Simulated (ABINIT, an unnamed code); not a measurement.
# How the form of the self-energy moves the gap of TePb (Fm-3m)

How much does the gap of TePb (Fm-3m) depend on the approximation to the self-energy?

Program: ABINIT 10.8.3. Level of theory: PBE and many-body steps on it, plane waves. Results are calculated unless marked as measured.

**The experiments to reproduce.**

- Gap 0.19 eV: direct gap at L; earlier experiment (Expt. column of Table 1); 4 K; bulk crystal (literature value) (quoted in “Electronic band structure of epitaxial PbTe (111) thin films observed by angle-resolved photoemission spectroscopy”, 2017, arxiv:1704.07516).

- Gap 0.32 eV: direct gap at L; earlier experiment (Expt. column of Table 1); 300 K; bulk crystal (literature value) (quoted in “Electronic band structure of epitaxial PbTe (111) thin films observed by angle-resolved photoemission spectroscopy”, 2017, arxiv:1704.07516).

- Gap 0.37 eV: thermally activated gap from Seebeck maximum; Seebeck coefficient maximum; bulk crystal (Bridgman-grown p-type crystal, maximum near 450-500 K) (“Site-Specific Contributions to the Band Inversion in a Topological Crystalline Insulator”, 2015, arxiv:1506.06328).

## (1) Set-up

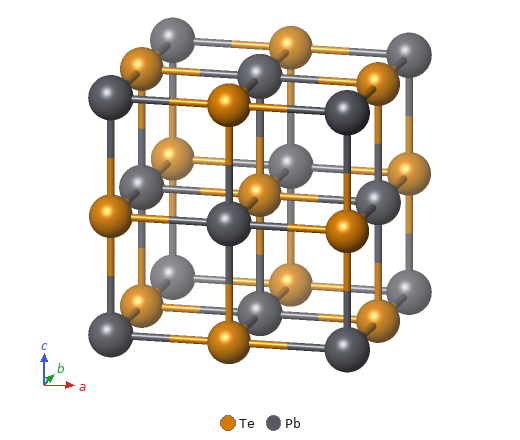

The starting structure, seen slightly off an axis (tellurium orange, lead dark grey). This picture shows the conventional cell, with its axes. Some periodic images of atoms are drawn too.

The cell and positions come from the Crystallography Open Database and are kept as given unless a step says otherwise. Spin-orbit coupling is left out unless a step names it.

## (2) Empty states on the mesh, 4×4×4 mesh, 687 bands

This step: ABINIT 10.8.3; DFT, PBE, plane waves, norm-conserving pseudopotentials.

The sums over transitions need many empty states on a uniform mesh; this step solves for them.

run.abi

```
acell 3*1.0 Angstrom
rprim 
  -0.000000000000 3.231000000000 3.231000000000
  3.231000000000 0.000000000000 3.231000000000
  3.231000000000 3.231000000000 0.000000000000
ntypat 2
znucl 52 82
natom 2
typat 1 2
xred 
  0.500000000000 0.500000000000 0.500000000000
  0.000000000000 0.000000000000 0.000000000000
pp_dirpath "pseudos"
pseudos "Te.upf, Pb.upf"
ecut 39
ngkpt 4 4 4
nshiftk 1
shiftk 0 0 0
kptopt 1
chksymbreak 0
iscf -2
irdden 1
istwfk *1
nband 687
nbdbuf 62
tolwfr 1e-09
nstep 60
prtvol 0
indata_prefix "in"
outdata_prefix "out"
tmpdata_prefix "tmp"
```

Run with:

```console
$ OMP_NUM_THREADS=1 mpirun -n 4 abinit run.abi > log
```

Numbers of over 12 decimals in the logs are rounded to 6 here.

The program printed:

```text
.Version 10.8.3 of ABINIT. v10.8.2 released Aug 2026.

 Symmetries : space group Fm -3 m (#225); Bravais cF (face-center cubic)
[... echo of the input left out ...]
== DATASET  1 ==================================================================
-   mpi_nproc: 4, omp_nthreads: 1 (-1 if OMP is not activated)

--- !DatasetInfo
iteration_state: {dtset: 1, }
dimensions: {natom: 2, nkpt: 8, mband: 687, nsppol: 1, nspinor: 1, nspden: 1, mpw: 5346, }
cutoff_energies: {ecut:  39.0, pawecutdg:  -1.0, }
[...]
9.39435    9.44447    9.50342    9.50346    9.50362    9.51627    9.52038    9.52039
   9.52064    9.53041    9.53747    9.53753    9.53767    9.59923    9.66036    9.66212
   9.66505    9.66765    9.67008    9.68169    9.68876    9.69215    9.69656
 prteigrs : prtvol=0 or 1, do not print more k-points.

== END DATASET(S) ==============================================================
================================================================================

 -outvars: echo values of variables after computation  --------
            nband         687
             nkpt           8
          spgroup         225
 [... the other variables as echoed above ...]

 Calculation completed.
```

Run time: 13 min. Hardware: 4 MPI ranks of Arm Neoverse V1, shared host; peak memory 0.93 GiB; 54 min of CPU time.

This step gave:

- gap: 0.7388 eV
- k of the valence top: 0.5, 0, 0
- k of the conduction bottom: 0.5, 0, 0
- least direct gap: 0.7388 eV
- k points computed: 8
- lowest point of the top converged band, above the valence top: 235.8797 eV

On this mesh the gap is 0.739 eV.

The density comes from a self-consistent run that is not shown.

## (3) Screening, 4×4×4 mesh, 268 bands, screening to 247.6 eV

The RPA dielectric matrix is built and inverted for each q.

This step: RPA screening on PBE, plane waves, norm-conserving pseudopotentials.

Edit run.abi of step 2 so:

```diff
@@ -20,10 +20,11 @@
 chksymbreak 0
-iscf -2
-irdden 1
 istwfk *1
-nband 687
-nbdbuf 62
-tolwfr 1e-09
-nstep 60
-prtvol 0
+occopt 1
+irdwfk 1
+optdriver 3
+nband 268
+ecuteps 9.1
+inclvkb 2
+awtr 1
+symchi 1
 indata_prefix "in"
```

The program printed:

```text
.Version 10.8.3 of ABINIT. v10.8.2 released Aug 2026.

 Symmetries : space group Fm -3 m (#225); Bravais cF (face-center cubic)
[... echo of the input left out ...]
== DATASET  1 ==================================================================
-   mpi_nproc: 4, omp_nthreads: 1 (-1 if OMP is not activated)

--- !DatasetInfo
iteration_state: {dtset: 1, }
dimensions: {natom: 2, nkpt: 8, mband: 268, nsppol: 1, nspinor: 1, nspden: 1, mpw: 5346, }
cutoff_energies: {ecut:  39.0, pawecutdg:  -1.0, }
electrons: {nelect:   4.60000000E+01, charge:   0.00000000E+00, occopt:   1.00000000E+00, tsmear:   1.00000000E-02, }

 SCREENING: Calculation of the susceptibility and dielectric matrices

 Based on a program developped by R.W. Godby, V. Olevano, G. Onida, and L. Reining.
 Incorporated in ABINIT by V. Olevano, G.-M. Rignanese, and M. Torrent.
.Using double precision arithmetic ; gwpc =  8

[... cell and pseudopotentials left out ...]
--------------------------------------------------------------------------------

 ==== K-mesh for the wavefunctions ====
 Number of points in the irreducible wedge :     8
[... list of points left out ...]
 Together with 48 symmetry operations and time-reversal symmetry
 yields    64 points in the full Brillouin Zone.

 ==== Q-mesh for the screening function ====
 Number of points in the irreducible wedge :     8
[... list of points left out ...]
 Together with 48 symmetry operations and time-reversal symmetry
 yields    64 points in the full Brillouin Zone.

 setmesh: FFT mesh size selected  =    36x   36x   36
          total number of points  =        46656

 vcoul_init : cutoff-mode = AUXILIARY_FUNCTION
 q-points for optical limit:   1
     1)      0.000010    0.000020    0.000030

- screening: taking advantage of time-reversal symmetry
- Maximum band index for partially occupied states nbvw = 23
- Remaining bands to be divided among processors   nbcw = 245
- Number of bands treated by each node ~61

 Number of electrons calculated from density =   46.0000; Expected =   46.0000
 average of density, n =  0.101046
 r_s =    1.3319
 omega_plasma =   30.6631 [eV]

 calculating chi0 at frequencies [eV] :
  1    0.000000E+00    0.000000E+00
  2    0.000000E+00    3.066308E+01

--------------------------------------------------------------------------------
  q-point number  1        q = ( 0.000000, 0.000000, 0.000000) [r.l.u.]
--------------------------------------------------------------------------------
[... chi0 elements left out ...]
 For q-point:  0.000010 0.000020 0.000030
  dielectric constant =  38.5516
  dielectric constant without local fields =  41.2420

  Average fulfillment of the sum rule on Im[epsilon] for q-point    1 :     79.84  [%]
[... wings left out ...]
  q-point number  2        q = ( 0.250000, 0.000000, 0.000000) [r.l.u.]
--------------------------------------------------------------------------------
[... chi0 elements left out ...]
  Average fulfillment of the sum rule on Im[epsilon] for q-point    2 :     86.93  [%]

 [... 6 further q-points ...]
```

Elapsed: 8.4 min, on 4 MPI ranks; peak memory 2.7 GiB.

This step gave:

```yaml
eps_infinity_with_local_fields_on_this_mesh_along_the_program_s_q_direction: 38.55
the_same_without_local_fields: 41.24
plasma_frequency: 30.66 eV
plane_waves_in_the_screening_matrix: 609
```

Local fields lower ε∞ by 7 %.

## (4) G0W0, Godby-Needs plasmon pole

The self-energy is evaluated for the states that the input lists, and the levels follow from it, in one-shot runs by the linearised quasiparticle equation.

This step: G0W0 on PBE, plane waves, norm-conserving pseudopotentials.

Edit run.abi of step 3 so:

```diff
@@ -23,8 +23,17 @@
 irdwfk 1
-optdriver 3
+optdriver 4
 nband 268
+gwcalctyp 0
+ecutsigx 39
+symsigma 1
+nkptgw 2
+kptgw 
+  0.5000000000 0.0000000000 0.0000000000
+  0.0000000000 0.0000000000 0.0000000000
+bdgw 
+  21 26
+  21 26
 ecuteps 9.1
-inclvkb 2
-awtr 1
-symchi 1
+irdscr 1
+ppmodel 1
 indata_prefix "in"
```

The program printed:

```text
.Version 10.8.3 of ABINIT. v10.8.2 released Aug 2026.

 Symmetries : space group Fm -3 m (#225); Bravais cF (face-center cubic)
[... echo of the input left out ...]
== DATASET  1 ==================================================================
-   mpi_nproc: 4, omp_nthreads: 1 (-1 if OMP is not activated)

--- !DatasetInfo
iteration_state: {dtset: 1, }
dimensions: {natom: 2, nkpt: 8, mband: 268, nsppol: 1, nspinor: 1, nspden: 1, mpw: 5346, }
cutoff_energies: {ecut:  39.0, pawecutdg:  -1.0, }
electrons: {nelect:   4.60000000E+01, charge:   0.00000000E+00, occopt:   1.00000000E+00, tsmear:   1.00000000E-02, }

 SIGMA: Calculation of the GW corrections

 Based on a program developped by R.W. Godby, V. Olevano, G. Onida, and L. Reining.
 Incorporated in ABINIT by V. Olevano, G.-M. Rignanese, and M. Torrent.
.Using double precision arithmetic ; gwpc =  8

[... cell and pseudopotentials left out ...]
--------------------------------------------------------------------------------

 ==== K-mesh for the wavefunctions ====
 Number of points in the irreducible wedge :     8
[... list of points left out ...]
 Together with 48 symmetry operations and time-reversal symmetry
 yields    64 points in the full Brillouin Zone.

 ==== Q-mesh for screening function ====
 Number of points in the irreducible wedge :     8
[... list of points left out ...]
 Together with 48 symmetry operations and time-reversal symmetry
 yields    64 points in the full Brillouin Zone.

 vcoul_init : cutoff-mode = AUXILIARY_FUNCTION
 q-points for optical limit:   1
     1)      0.000010    0.000020    0.000030
 setmesh: FFT mesh size selected  =    50x   50x   50
          total number of points  =       125000

 Number of electrons calculated from density =   46.0000; Expected =   46.0000
 average of density, n =  0.101046
 r_s =    1.3319
 omega_plasma =   30.6631 [eV]

 === KS Band Gaps ===
  >>>> For spin  1
   Minimum direct gap =   0.7389 [eV], located at k-point      :   0.5000  0.0000  0.0000
   Fundamental gap    =   0.7389 [eV], Top of valence bands at :   0.5000  0.0000  0.0000
                                       Bottom of conduction at :   0.5000  0.0000  0.0000
 SIGMA fundamental parameters:
 PLASMON POLE MODEL  1
 number of plane-waves for SigmaX                 5209
 number of plane-waves for SigmaC and W            609
 number of plane-waves for wavefunctions          5209
 number of bands                                   268
 number of independent spin polarizations            1
 number of spinorial components                      1
 number of k-points in IBZ                           8
 number of q-points in IBZ                           8
 number of symmetry operations                      48
 number of k-points in BZ                           64
 number of q-points in BZ                           64
 number of frequencies for dSigma/dE                 9
 frequency step for dSigma/dE [eV]                0.25
 number of omega for Sigma on real axis              0
 max omega for Sigma on real axis  [eV]           0.00
 zcut for avoiding poles [eV]                     0.10

 EPSILON^-1 parameters (SCR file):
 dimension of the eps^-1 matrix on file            609
 dimension of the eps^-1 matrix used               609
 number of plane-waves for wavefunctions          5209
 number of bands                                   268
 number of q-points in IBZ                           8
 number of frequencies                               2
 number of real frequencies                          1
 number of imag frequencies                          1

 matrix elements of self-energy operator (all in [eV])

 Perturbative Calculation

--- !SelfEnergy_ee
iteration_state: {dtset: 1, }
kpoint     : [   0.500,    0.000,    0.000, ]
spin       : 1
KS_gap     :    0.739
QP_gap     :    0.928
Delta_QP_KS:    0.189
data: !SigmaeeData |
     Band     E0 <VxcDFT>   SigX SigC(E0)      Z dSigC/dE  Sig(E)    E-E0       E
       21   6.340 -12.692 -14.527   1.090   0.789  -0.267 -13.280  -0.588   5.753
       22   6.340 -12.692 -14.527   1.090   0.789  -0.267 -13.280  -0.588   5.753
       23   7.229 -13.010 -13.885   0.338   0.798  -0.253 -13.438  -0.428   6.801
       24   7.968 -10.337  -7.126  -3.507   0.808  -0.237 -10.576  -0.239   7.728
       25   8.507 -10.665  -7.476  -3.479   0.806  -0.241 -10.899  -0.234   8.272
       26   8.507 -10.665  -7.476  -3.479   0.806  -0.241 -10.899  -0.234   8.272

--- !SelfEnergy_ee
iteration_state: {dtset: 1, }
kpoint     : [   0.000,    0.000,    0.000, ]
spin       : 1
KS_gap     :    5.425
QP_gap     :    5.937
Delta_QP_KS:    0.512
data: !SigmaeeData |
     Band     E0 <VxcDFT>   SigX SigC(E0)      Z dSigC/dE  Sig(E)    E-E0       E
[...]
24  11.309 -11.610  -7.068  -4.655   0.791  -0.264 -11.699  -0.089  11.219
       25  11.309 -11.610  -7.068  -4.655   0.791  -0.264 -11.699  -0.089  11.219
       26  11.309 -11.610  -7.068  -4.655   0.791  -0.264 -11.699  -0.089  11.219

== END DATASET(S) ==============================================================
================================================================================

 -outvars: echo values of variables after computation  --------
           etotal      0.0000000000E+00
            nband         268
             nkpt           8
          spgroup         225
 [... the other variables as echoed above ...]

 Calculation completed.
```

Run time: 2.5 min. Hardware: 4 MPI ranks; peak memory 2.9 GiB.

Numbers from this step:

| Quantity | Value |
| --- | --- |
| G0W0 gap on the points computed | 0.9270 eV |
| starting gap on the mesh | 0.7388 eV |
| k of the valence top | 0.5, 0, 0 |
| k of the conduction bottom | 0.5, 0, 0 |
| Z at the valence top | 0.798 |
| Z at the conduction bottom | 0.808 |
| least direct G0W0 gap on the computed points | 0.9270 eV |

The gap on the mesh goes from 0.74 eV to 0.93 eV, a correction of +0.19 eV.

## (5) G0W0, Hybertsen-Louie plasmon pole

Edit run.abi of step 4 so:

```diff
@@ -37,3 +37,3 @@
 irdscr 1
-ppmodel 1
+ppmodel 2
 indata_prefix "in"
```

The program printed:

```text
.Version 10.8.3 of ABINIT. v10.8.2 released Aug 2026.

 Symmetries : space group Fm -3 m (#225); Bravais cF (face-center cubic)
[... echo of the input left out ...]
== DATASET  1 ==================================================================
-   mpi_nproc: 4, omp_nthreads: 1 (-1 if OMP is not activated)

--- !DatasetInfo
iteration_state: {dtset: 1, }
dimensions: {natom: 2, nkpt: 8, mband: 268, nsppol: 1, nspinor: 1, nspden: 1, mpw: 5346, }
cutoff_energies: {ecut:  39.0, pawecutdg:  -1.0, }
electrons: {nelect:   4.60000000E+01, charge:   0.00000000E+00, occopt:   1.00000000E+00, tsmear:   1.00000000E-02, }

 SIGMA: Calculation of the GW corrections

 Based on a program developped by R.W. Godby, V. Olevano, G. Onida, and L. Reining.
 Incorporated in ABINIT by V. Olevano, G.-M. Rignanese, and M. Torrent.
.Using double precision arithmetic ; gwpc =  8

[... cell and pseudopotentials left out ...]
--------------------------------------------------------------------------------

 ==== K-mesh for the wavefunctions ====
 Number of points in the irreducible wedge :     8
[... list of points left out ...]
 Together with 48 symmetry operations and time-reversal symmetry
 yields    64 points in the full Brillouin Zone.

 ==== Q-mesh for screening function ====
 Number of points in the irreducible wedge :     8
[... list of points left out ...]
 Together with 48 symmetry operations and time-reversal symmetry
 yields    64 points in the full Brillouin Zone.

 vcoul_init : cutoff-mode = AUXILIARY_FUNCTION
 q-points for optical limit:   1
     1)      0.000010    0.000020    0.000030
 setmesh: FFT mesh size selected  =    50x   50x   50
          total number of points  =       125000

 Number of electrons calculated from density =   46.0000; Expected =   46.0000
[...]
number of omega for Sigma on real axis              0
 max omega for Sigma on real axis  [eV]           0.00
 zcut for avoiding poles [eV]                     0.10

 EPSILON^-1 parameters (SCR file):
 dimension of the eps^-1 matrix on file            609
 dimension of the eps^-1 matrix used               609
 number of plane-waves for wavefunctions          5209
 number of bands                                   268
 number of q-points in IBZ                           8
 number of frequencies                               2
 number of real frequencies                          1
 number of imag frequencies                          1

 matrix elements of self-energy operator (all in [eV])

 Perturbative Calculation

--- !SelfEnergy_ee
iteration_state: {dtset: 1, }
kpoint     : [   0.500,    0.000,    0.000, ]
spin       : 1
KS_gap     :    0.739
QP_gap     :    0.897
Delta_QP_KS:    0.158
data: !SigmaeeData |
     Band     E0 <VxcDFT>   SigX SigC(E0)      Z dSigC/dE  Sig(E)    E-E0       E
       21   6.340 -12.692 -14.527   0.598   0.855  -0.169 -13.750  -1.058   5.283
       22   6.340 -12.692 -14.527   0.598   0.855  -0.169 -13.750  -1.058   5.283
       23   7.229 -13.010 -13.885  -0.101   0.859  -0.164 -13.849  -0.838   6.391
[...]
--- !SelfEnergy_ee
iteration_state: {dtset: 1, }
kpoint     : [   0.000,    0.000,    0.000, ]
spin       : 1
KS_gap     :    5.425
QP_gap     :    6.100
Delta_QP_KS:    0.674
data: !SigmaeeData |
     Band     E0 <VxcDFT>   SigX SigC(E0)      Z dSigC/dE  Sig(E)    E-E0       E
[...]
25  11.309 -11.610  -7.068  -5.031   0.858  -0.165 -12.030  -0.419  10.889
       26  11.309 -11.610  -7.068  -5.031   0.858  -0.165 -12.030  -0.419  10.889

== END DATASET(S) ==============================================================
================================================================================

 -outvars: echo values of variables after computation  --------
           etotal      0.0000000000E+00
            nband         268
             nkpt           8
          spgroup         225
 [... the other variables as echoed above ...]

 Calculation completed.
```

It took 2.4 min on 4 MPI ranks; peak memory 2.8 GiB.

Numbers from this step:

```yaml
g0w0_gap_on_the_points_computed: 0.8970 eV
starting_gap_on_the_mesh: 0.7388 eV
k_of_the_valence_top: 0.5, 0, 0
k_of_the_conduction_bottom: 0.5, 0, 0
z_at_the_valence_top: 0.859
z_at_the_conduction_bottom: 0.865
least_direct_g0w0_gap_on_the_computed_points: 0.8970 eV
```

Against G0W0 in ABINIT (4×4×4 mesh, 268 bands, screening to 247.6 eV, Godby-Needs plasmon pole), the gap moves by −0.030 eV.

(Continued in part 2 of 2.)

[Paths, hosts, dates, memory and timing lines, banners, echoed tables and standing remarks are left out of the program output.]

[Logs are printed without paths, hosts, clocks, repeated set-up lines and the standing remarks that a program may print on its own settings, such as how far it seeks lower states.]

[Runs of the session that timed out or met a known fault of the program may be left out.]

[Hosts, paths, dates, database ids (printed as entryN), source tags and the programs' standing remarks are cut or masked in the printed files.]

[G0W0 gaps are taken among the corrected bands and points alone; a level outside them can change the order at an edge.]

[Where the unnamed code stands beside ABINIT at settings called matched, ABINIT's density can come from a denser mesh and the files from another edition; pairs whose starting gaps differed by over 0.03 eV were left out, so agreement reads better than it is.]
